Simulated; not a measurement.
# A sum rule for InP

InP (space group F4̄3m, No. 216), a = 5.861 Å. The response was computed with PBE and spin–orbit coupling, for independent particles, on a mesh of 8 × 8 × 8 k-points, with Gaussian lines of 0.17 eV full width.

All transitions between bands add to the electrons' share of the dielectric constant, ε∞, each weighted by the inverse of its energy.

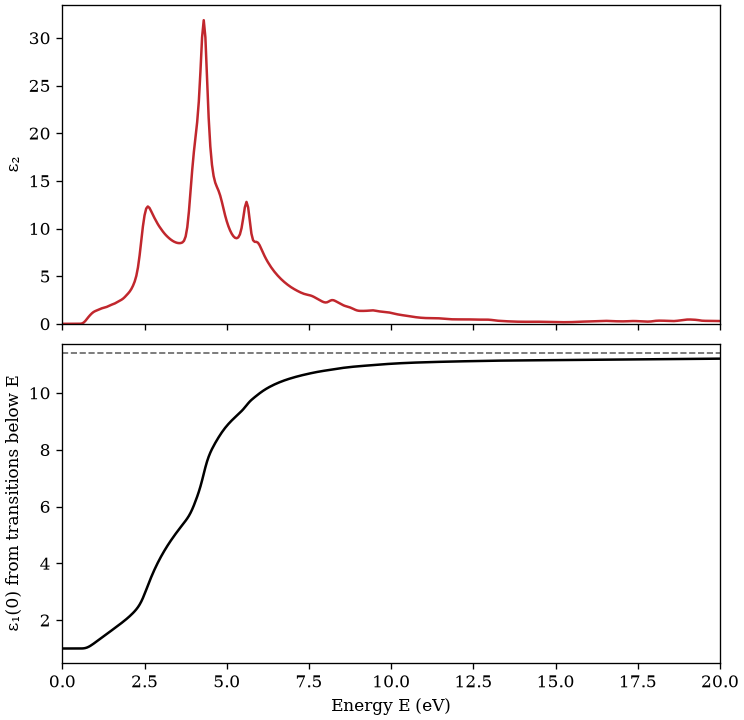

The lower curve adds up the transitions by ε₁(0) = 1 + (2/π) ∫ ε₂(E)/E dE, from zero to the energy on the axis. The dashed line marks where the run's own curve of ε₁ starts, 11.40. Half of what exceeds 1 is reached at 4.1 eV; transitions above 8 eV add 0.61. The integral ends at 11.21, so a small part comes from transitions beyond the plot. Weighted with E instead of 1/E, the same integral counts electrons: up to 20 eV it comes to 7.9 electrons for each InP.

Without local fields ε∞ as a rule comes out larger than with them. Excitons are missing, so measured absorption is stronger near its onset. PBE as a rule gives too small a gap, and with it too large a dielectric constant.

The run (SCF and optical response, PBE, spin-orbit, InP, 2 atoms, k-mesh 7×7×7, cutoff 420 eV, dense mesh 8×8×8) took 38 s on 4 threads of Arm Neoverse V1, shared host.
